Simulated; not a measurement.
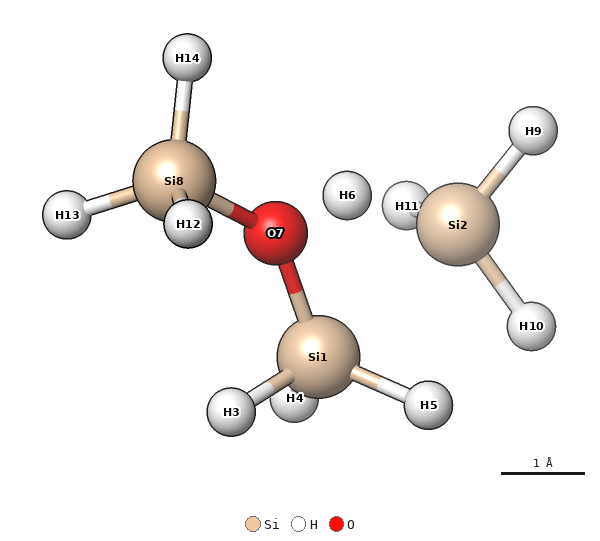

The input geometry (ball-and-stick view, seen at a tilt; atoms are numbered from 1 in the order of the input). Bond lengths as drawn: H–Si 1.47 to 1.54 Å and O–Si 1.66 to 1.67 Å.

Run report: Si3H10O, geometry relaxation (part 1 of 3)

The run: geometry relaxation of Si3H10O. Method and program: RKS PBE0-D4/def2-TZVP.

The geometry is a transition state displaced along its imaginary mode. The reaction was set up to form Si1–O7 and Si2–H6 and to break Si1–Si2 and H6–O7 (atoms counted from 1 in the order of the input); sticks are drawn by distance alone. Figures and captions count atoms from 1; the log counts them from 0 in places.

**Output**
```
Functional definition: PBE0
  name "PBE0"
  cite "Adamo & Barone, J. Chem. Phys. 110, 6158 (1999) doi:10.1063/1.478522"
  cite "Perdew, Burke & Ernzerhof, Phys. Rev. Lett. 77, 3865 (1996) doi:10.1103/PhysRevLett.77.3865"
  parent pbe
  parameter a = 0.25
  parameter kappa = 0.804
  parameter beta = 0.06672455060314922
  exchange = (1 - a)*pbe_x(kappa = kappa, mu = beta*pi^2/3) + a*exact_x
  correlation = pbe_c(beta = beta)
1395 factors; their error is unknown
mean field evaluation 1: about -25827.2390 eV, gradient 4.8e1 eV
mean field evaluation 2: about -25818.7281 eV, gradient 8.3e1 eV
mean field evaluation 4: about -25830.9627 eV, gradient 2.3e0 eV
mean field evaluation 8: about -25830.9806 eV, gradient 6.5e-2 eV
mean field evaluation 16: about -25831.0839 eV, gradient 2.1e-5 eV
mean field -25831.08388647 eV, -949.2748238903 hartree, gradient 2.1e-5 eV, S^2 0.000000; 0 other end points of the search recorded, 0 dependent functions left out
the calculation of the forces begins
reference -25831.08392951 eV, -949.2748254718 hartree; 30, 30 occupied and 172, 172 virtual orbitals, 1395 factors
relax step   1: F+E_penalty+E_count = -25831.35870140 eV  Δ(F+E_penalty+E_count) = +0.000e0 eV  max|allowed force component| = 2.525e0 eV/Å  Δτ_max = 0.0000 Å  (26 SCF iters, accepted)
these checks for a lower state are left out or cut short: starts, cluster_reference, orbital_swaps, neighbouring_geometries, increment
1395 factors; their error is unknown
mean field -25831.84166856 eV, -949.3026718684 hartree, gradient 1.8e-5 eV, S^2 0.000000; 0 other end points of the search recorded, 0 dependent functions left out
the calculation of the forces begins
reference -25831.84171142 eV, -949.3026734436 hartree; 30, 30 occupied and 172, 172 virtual orbitals, 1395 factors
relax step   2: F+E_penalty+E_count = -25832.11327365 eV  Δ(F+E_penalty+E_count) = -7.546e-1 eV  max|allowed force component| = 2.956e0 eV/Å  Δτ_max = 0.1933 Å  (29 SCF iters, accepted)
[... from here on the SCF iterations and repeated set-up lines of each step are left out, up to the last step ...]
relax step   3: F+E_penalty+E_count = -25832.76818670 eV  Δ(F+E_penalty+E_count) = -6.549e-1 eV  max|allowed force component| = 1.451e0 eV/Å  Δτ_max = 0.1947 Å  (29 SCF iters, accepted)
relax step   4: F+E_penalty+E_count = -25833.18724886 eV  Δ(F+E_penalty+E_count) = -4.191e-1 eV  max|allowed force component| = 1.045e0 eV/Å  Δτ_max = 0.1997 Å  (28 SCF iters, accepted)
relax step   5: F+E_penalty+E_count = -25833.42978645 eV  Δ(F+E_penalty+E_count) = -2.425e-1 eV  max|allowed force component| = 5.866e-1 eV/Å  Δτ_max = 0.2000 Å  (28 SCF iters, accepted)
relax step   6: F+E_penalty+E_count = -25833.54060237 eV  Δ(F+E_penalty+E_count) = -1.108e-1 eV  max|allowed force component| = 2.399e-1 eV/Å  Δτ_max = 0.2000 Å  (27 SCF iters, accepted)
relax step   7: F+E_penalty+E_count = -25833.58591015 eV  Δ(F+E_penalty+E_count) = -4.531e-2 eV  max|allowed force component| = 2.149e-1 eV/Å  Δτ_max = 0.2000 Å  (27 SCF iters, accepted)
relax step   8: F+E_penalty+E_count = -25833.59880144 eV  Δ(F+E_penalty+E_count) = -1.289e-2 eV  max|allowed force component| = 1.661e-1 eV/Å  Δτ_max = 0.1786 Å  (27 SCF iters, accepted)
relax step   9: F+E_penalty+E_count = -25833.59636073 eV  Δ(F+E_penalty+E_count) = +2.441e-3 eV  max|allowed force component| = 2.967e-1 eV/Å  Δτ_max = 0.0587 Å  (26 SCF iters, rejected (line search))
relax step  10: F+E_penalty+E_count = -25833.60071314 eV  Δ(F+E_penalty+E_count) = -1.912e-3 eV  max|allowed force component| = 1.519e-2 eV/Å  Δτ_max = 0.0285 Å  (27 SCF iters, accepted)
relax step  11: F+E_penalty+E_count = -25833.60158132 eV  Δ(F+E_penalty+E_count) = -8.682e-4 eV  max|allowed force component| = 4.841e-3 eV/Å  Δτ_max = 0.0487 Å  (26 SCF iters, accepted)
relax step  12: F+E_penalty+E_count = -25833.59901397 eV  Δ(F+E_penalty+E_count) = +2.567e-3 eV  max|allowed force component| = 1.537e-1 eV/Å  Δτ_max = 0.1494 Å  (27 SCF iters, rejected (line search))
relax step  13: F+E_penalty+E_count = -25833.60259216 eV  Δ(F+E_penalty+E_count) = -1.011e-3 eV  max|allowed force component| = 3.357e-2 eV/Å  Δτ_max = 0.0731 Å  (27 SCF iters, accepted)
relax step  14: F+E_penalty+E_count = -25833.60248768 eV  Δ(F+E_penalty+E_count) = +1.045e-4 eV  max|allowed force component| = 8.756e-2 eV/Å  Δτ_max = 0.0737 Å  (27 SCF iters, rejected (line search))
relax step  15: F+E_penalty+E_count = -25833.60317005 eV  Δ(F+E_penalty+E_count) = -5.779e-4 eV  max|allowed force component| = 2.202e-2 eV/Å  Δτ_max = 0.0357 Å  (26 SCF iters, accepted)
relax step  16: F+E_penalty+E_count = -25833.60365793 eV  Δ(F+E_penalty+E_count) = -4.879e-4 eV  max|allowed force component| = 1.952e-2 eV/Å  Δτ_max = 0.0369 Å  (26 SCF iters, accepted)
relax step  17: F+E_penalty+E_count = -25833.60427389 eV  Δ(F+E_penalty+E_count) = -6.160e-4 eV  max|allowed force component| = 2.428e-2 eV/Å  Δτ_max = 0.0557 Å  (27 SCF iters, accepted)
relax step  18: F+E_penalty+E_count = -25833.60488234 eV  Δ(F+E_penalty+E_count) = -6.085e-4 eV  max|allowed force component| = 4.977e-2 eV/Å  Δτ_max = 0.0823 Å  (27 SCF iters, accepted)
relax step  19: F+E_penalty+E_count = -25833.60529724 eV  Δ(F+E_penalty+E_count) = -4.149e-4 eV  max|allowed force component| = 5.064e-2 eV/Å  Δτ_max = 0.0476 Å  (27 SCF iters, accepted)
relax step  20: F+E_penalty+E_count = -25833.60583237 eV  Δ(F+E_penalty+E_count) = -5.351e-4 eV  max|allowed force component| = 4.694e-2 eV/Å  Δτ_max = 0.0453 Å  (27 SCF iters, accepted)
relax step  21: F+E_penalty+E_count = -25833.60643460 eV  Δ(F+E_penalty+E_count) = -6.022e-4 eV  max|allowed force component| = 5.667e-2 eV/Å  Δτ_max = 0.0905 Å  (27 SCF iters, accepted)
relax step  22: F+E_penalty+E_count = -25833.60684307 eV  Δ(F+E_penalty+E_count) = -4.085e-4 eV  max|allowed force component| = 9.025e-2 eV/Å  Δτ_max = 0.0634 Å  (27 SCF iters, accepted)
relax step  23: F+E_penalty+E_count = -25833.60722273 eV  Δ(F+E_penalty+E_count) = -3.797e-4 eV  max|allowed force component| = 8.676e-2 eV/Å  Δτ_max = 0.0316 Å  (28 SCF iters, accepted)
relax step  24: F+E_penalty+E_count = -25833.60817114 eV  Δ(F+E_penalty+E_count) = -9.484e-4 eV  max|allowed force component| = 1.426e-1 eV/Å  Δτ_max = 0.1358 Å  (27 SCF iters, accepted)
relax step  25: F+E_penalty+E_count = -25833.60869662 eV  Δ(F+E_penalty+E_count) = -5.255e-4 eV  max|allowed force component| = 1.589e-1 eV/Å  Δτ_max = 0.0493 Å  (27 SCF iters, accepted)
relax step  26: F+E_penalty+E_count = -25833.60957357 eV  Δ(F+E_penalty+E_count) = -8.770e-4 eV  max|allowed force component| = 1.590e-1 eV/Å  Δτ_max = 0.0629 Å  (27 SCF iters, accepted)
relax step  27: F+E_penalty+E_count = -25833.61081239 eV  Δ(F+E_penalty+E_count) = -1.239e-3 eV  max|allowed force component| = 2.061e-1 eV/Å  Δτ_max = 0.1497 Å  (27 SCF iters, accepted)
relax step  28: F+E_penalty+E_count = -25833.61168086 eV  Δ(F+E_penalty+E_count) = -8.685e-4 eV  max|allowed force component| = 1.941e-1 eV/Å  Δτ_max = 0.0411 Å  (28 SCF iters, accepted)
relax step  29: F+E_penalty+E_count = -25833.61322170 eV  Δ(F+E_penalty+E_count) = -1.541e-3 eV  max|allowed force component| = 1.756e-1 eV/Å  Δτ_max = 0.0948 Å  (27 SCF iters, accepted)
relax step  30: F+E_penalty+E_count = -25833.61448486 eV  Δ(F+E_penalty+E_count) = -1.263e-3 eV  max|allowed force component| = 2.112e-1 eV/Å  Δτ_max = 0.1408 Å  (27 SCF iters, accepted)
relax step  31: F+E_penalty+E_count = -25833.61579334 eV  Δ(F+E_penalty+E_count) = -1.308e-3 eV  max|allowed force component| = 1.926e-1 eV/Å  Δτ_max = 0.0404 Å  (28 SCF iters, accepted)
relax step  32: F+E_penalty+E_count = -25833.61885745 eV  Δ(F+E_penalty+E_count) = -3.064e-3 eV  max|allowed force component| = 1.133e-1 eV/Å  Δτ_max = 0.1366 Å  (27 SCF iters, accepted)
relax step  33: F+E_penalty+E_count = -25833.62132430 eV  Δ(F+E_penalty+E_count) = -2.467e-3 eV  max|allowed force component| = 1.338e-1 eV/Å  Δτ_max = 0.1957 Å  (26 SCF iters, accepted)
relax step  34: F+E_penalty+E_count = -25833.62324027 eV  Δ(F+E_penalty+E_count) = -1.916e-3 eV  max|allowed force component| = 8.747e-2 eV/Å  Δτ_max = 0.0488 Å  (27 SCF iters, accepted)
relax step  35: F+E_penalty+E_count = -25833.62636359 eV  Δ(F+E_penalty+E_count) = -3.123e-3 eV  max|allowed force component| = 7.854e-2 eV/Å  Δτ_max = 0.1334 Å  (27 SCF iters, accepted)
relax step  36: F+E_penalty+E_count = -25833.62790160 eV  Δ(F+E_penalty+E_count) = -1.538e-3 eV  max|allowed force component| = 1.319e-1 eV/Å  Δτ_max = 0.1952 Å  (27 SCF iters, accepted)
relax step  37: F+E_penalty+E_count = -25833.62954624 eV  Δ(F+E_penalty+E_count) = -1.645e-3 eV  max|allowed force component| = 6.978e-2 eV/Å  Δτ_max = 0.0129 Å  (29 SCF iters, accepted)
relax step  38: F+E_penalty+E_count = -25833.63267801 eV  Δ(F+E_penalty+E_count) = -3.132e-3 eV  max|allowed force component| = 4.063e-2 eV/Å  Δτ_max = 0.0800 Å  (27 SCF iters, accepted)
relax step  39: F+E_penalty+E_count = -25833.63337949 eV  Δ(F+E_penalty+E_count) = -7.015e-4 eV  max|allowed force component| = 3.093e-2 eV/Å  Δτ_max = 0.0524 Å  (27 SCF iters, accepted)
relax step  40: F+E_penalty+E_count = -25833.63392358 eV  Δ(F+E_penalty+E_count) = -5.441e-4 eV  max|allowed force component| = 5.559e-2 eV/Å  Δτ_max = 0.0647 Å  (27 SCF iters, accepted)
relax step  41: F+E_penalty+E_count = -25833.63435148 eV  Δ(F+E_penalty+E_count) = -4.279e-4 eV  max|allowed force component| = 5.765e-2 eV/Å  Δτ_max = 0.0529 Å  (27 SCF iters, accepted)
relax step  42: F+E_penalty+E_count = -25833.63484066 eV  Δ(F+E_penalty+E_count) = -4.892e-4 eV  max|allowed force component| = 4.108e-2 eV/Å  Δτ_max = 0.0693 Å  (27 SCF iters, accepted)
relax step  43: F+E_penalty+E_count = -25833.63514330 eV  Δ(F+E_penalty+E_count) = -3.026e-4 eV  max|allowed force component| = 3.131e-2 eV/Å  Δτ_max = 0.0152 Å  (28 SCF iters, accepted)
relax step  44: F+E_penalty+E_count = -25833.63574328 eV  Δ(F+E_penalty+E_count) = -6.000e-4 eV  max|allowed force component| = 3.035e-2 eV/Å  Δτ_max = 0.0552 Å  (28 SCF iters, accepted)
relax step  45: F+E_penalty+E_count = -25833.63595827 eV  Δ(F+E_penalty+E_count) = -2.150e-4 eV  max|allowed force component| = 3.694e-2 eV/Å  Δτ_max = 0.0398 Å  (28 SCF iters, accepted)
relax step  46: F+E_penalty+E_count = -25833.63619616 eV  Δ(F+E_penalty+E_count) = -2.379e-4 eV  max|allowed force component| = 2.794e-2 eV/Å  Δτ_max = 0.0178 Å  (28 SCF iters, accepted)
relax step  47: F+E_penalty+E_count = -25833.63636363 eV  Δ(F+E_penalty+E_count) = -1.675e-4 eV  max|allowed force component| = 1.577e-2 eV/Å  Δτ_max = 0.0120 Å  (28 SCF iters, accepted)
relax step  48: F+E_penalty+E_count = -25833.63649165 eV  Δ(F+E_penalty+E_count) = -1.280e-4 eV  max|allowed force component| = 1.805e-2 eV/Å  Δτ_max = 0.0215 Å  (29 SCF iters, accepted)
relax step  49: F+E_penalty+E_count = -25833.63665747 eV  Δ(F+E_penalty+E_count) = -1.658e-4 eV  max|allowed force component| = 2.070e-2 eV/Å  Δτ_max = 0.0368 Å  (27 SCF iters, accepted)
relax step  50: F+E_penalty+E_count = -25833.63669594 eV  Δ(F+E_penalty+E_count) = -3.848e-5 eV  max|allowed force component| = 2.683e-2 eV/Å  Δτ_max = 0.0563 Å  (27 SCF iters, accepted)
relax step  51: F+E_penalty+E_count = -25833.63651268 eV  Δ(F+E_penalty+E_count) = +1.833e-4 eV  max|allowed force component| = 4.190e-2 eV/Å  Δτ_max = 0.0840 Å  (26 SCF iters, rejected (line search))
relax step  52: F+E_penalty+E_count = -25833.63687856 eV  Δ(F+E_penalty+E_count) = -1.826e-4 eV  max|allowed force component| = 9.885e-3 eV/Å  Δτ_max = 0.0404 Å  (27 SCF iters, accepted)
relax step  53: F+E_penalty+E_count = -25833.63701997 eV  Δ(F+E_penalty+E_count) = -1.414e-4 eV  max|allowed force component| = 1.134e-2 eV/Å  Δτ_max = 0.0271 Å  (28 SCF iters, accepted)
relax step  54: F+E_penalty+E_count = -25833.63704790 eV  Δ(F+E_penalty+E_count) = -2.792e-5 eV  max|allowed force component| = 3.033e-2 eV/Å  Δτ_max = 0.0770 Å  (27 SCF iters, accepted)
relax step  55: F+E_penalty+E_count = -25833.63722724 eV  Δ(F+E_penalty+E_count) = -1.793e-4 eV  max|allowed force component| = 1.314e-2 eV/Å  Δτ_max = 0.0326 Å  (27 SCF iters, accepted)
relax step  56: F+E_penalty+E_count = -25833.63632267 eV  Δ(F+E_penalty+E_count) = +9.046e-4 eV  max|allowed force component| = 7.703e-2 eV/Å  Δτ_max = 0.0817 Å  (27 SCF iters, rejected (line search))
relax step  57: F+E_penalty+E_count = -25833.63434959 eV  Δ(F+E_penalty+E_count) = +2.878e-3 eV  max|allowed force component| = 2.243e-1 eV/Å  Δτ_max = 0.0166 Å  (28 SCF iters, rejected (line search))
relax step  58: F+E_penalty+E_count = -25833.63731555 eV  Δ(F+E_penalty+E_count) = -8.831e-5 eV  max|allowed force component| = 2.789e-3 eV/Å  Δτ_max = 0.0083 Å  (28 SCF iters, accepted)
relax step  59: F+E_penalty+E_count = -25833.63652369 eV  Δ(F+E_penalty+E_count) = +7.919e-4 eV  max|allowed force component| = 8.510e-2 eV/Å  Δτ_max = 0.0992 Å  (27 SCF iters, rejected (line search))
relax step  60: F+E_penalty+E_count = -25833.63741049 eV  Δ(F+E_penalty+E_count) = -9.494e-5 eV  max|allowed force component| = 2.982e-2 eV/Å  Δτ_max = 0.0496 Å  (27 SCF iters, accepted)
relax step  61: F+E_penalty+E_count = -25833.63747659 eV  Δ(F+E_penalty+E_count) = -6.610e-5 eV  max|allowed force component| = 2.368e-2 eV/Å  Δτ_max = 0.0127 Å  (28 SCF iters, accepted)
relax step  62: F+E_penalty+E_count = -25833.63750639 eV  Δ(F+E_penalty+E_count) = -2.979e-5 eV  max|allowed force component| = 1.109e-2 eV/Å  Δτ_max = 0.0090 Å  (28 SCF iters, accepted)
relax step  63: F+E_penalty+E_count = -25833.63753602 eV  Δ(F+E_penalty+E_count) = -2.963e-5 eV  max|allowed force component| = 1.380e-2 eV/Å  Δτ_max = 0.0130 Å  (28 SCF iters, accepted)
relax step  64: F+E_penalty+E_count = -25833.63757307 eV  Δ(F+E_penalty+E_count) = -3.706e-5 eV  max|allowed force component| = 1.122e-2 eV/Å  Δτ_max = 0.0169 Å  (28 SCF iters, accepted)
relax step  65: F+E_penalty+E_count = -25833.63760192 eV  Δ(F+E_penalty+E_count) = -2.885e-5 eV  max|allowed force component| = 1.379e-2 eV/Å  Δτ_max = 0.0211 Å  (28 SCF iters, accepted)
relax step  66: F+E_penalty+E_count = -25833.63762736 eV  Δ(F+E_penalty+E_count) = -2.544e-5 eV  max|allowed force component| = 1.503e-2 eV/Å  Δτ_max = 0.0074 Å  (28 SCF iters, accepted)
relax step  67: F+E_penalty+E_count = -25833.63766128 eV  Δ(F+E_penalty+E_count) = -3.392e-5 eV  max|allowed force component| = 1.643e-2 eV/Å  Δτ_max = 0.0149 Å  (28 SCF iters, accepted)
relax step  68: F+E_penalty+E_count = -25833.63769443 eV  Δ(F+E_penalty+E_count) = -3.315e-5 eV  max|allowed force component| = 1.708e-2 eV/Å  Δτ_max = 0.0201 Å  (28 SCF iters, accepted)
relax step  69: F+E_penalty+E_count = -25833.63772853 eV  Δ(F+E_penalty+E_count) = -3.410e-5 eV  max|allowed force component| = 2.162e-2 eV/Å  Δτ_max = 0.0189 Å  (28 SCF iters, accepted)
relax step  70: F+E_penalty+E_count = -25833.63777218 eV  Δ(F+E_penalty+E_count) = -4.365e-5 eV  max|allowed force component| = 2.569e-2 eV/Å  Δτ_max = 0.0197 Å  (28 SCF iters, accepted)
relax step  71: F+E_penalty+E_count = -25833.63782827 eV  Δ(F+E_penalty+E_count) = -5.610e-5 eV  max|allowed force component| = 3.062e-2 eV/Å  Δτ_max = 0.0220 Å  (28 SCF iters, accepted)
relax step  72: F+E_penalty+E_count = -25833.63788835 eV  Δ(F+E_penalty+E_count) = -6.008e-5 eV  max|allowed force component| = 3.773e-2 eV/Å  Δτ_max = 0.0277 Å  (28 SCF iters, accepted)
```

Time and hardware: the PBE0-D4/def2-TZVP run behind this (14 atoms in its input) took 3 min (wall time) on 8 threads of Arm Neoverse V1. Command: `dft run in.yaml --threads 8 --pin off --events-out ev --progress --plain --max-ram 19148MiB`. The host was shared, so the time is rough. The program was a development build.
